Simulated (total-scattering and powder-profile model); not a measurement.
# What X-rays and neutrons weigh differently in LiCa₂FeN₂

LiCa₂FeN₂ in the tetragonal space group P4₂/mnm, a = 5.346 Å and c = 6.701 Å (computed by DFT). Both functions were computed from this structure, cut at Q = 18 Å⁻¹.

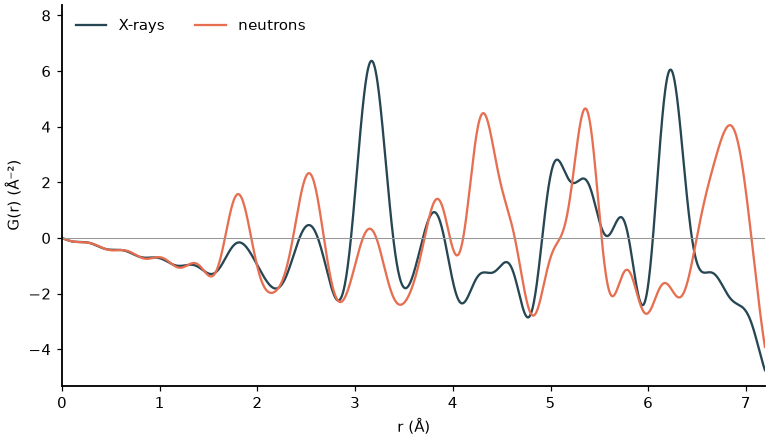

Every pair of atoms contributes at the same distance to both curves, but not with the same weight, since it counts by the product of what both atoms scatter. N–N pairs, nearest at 3.65 Å, have a weight of 0.26 with X-rays and 2.48 with neutrons (1 would be a pair of average scatterers). X-rays weigh atoms by their electrons (Fe 26, Ca 20, N 7 and Li 3), neutrons by nuclear scattering lengths (Fe 9.4 fm, Ca 4.7 fm, N 9.4 fm and Li −1.9 fm). The structure is taken as given: this run doesn't tell whether it is the form that the compound takes at room conditions.
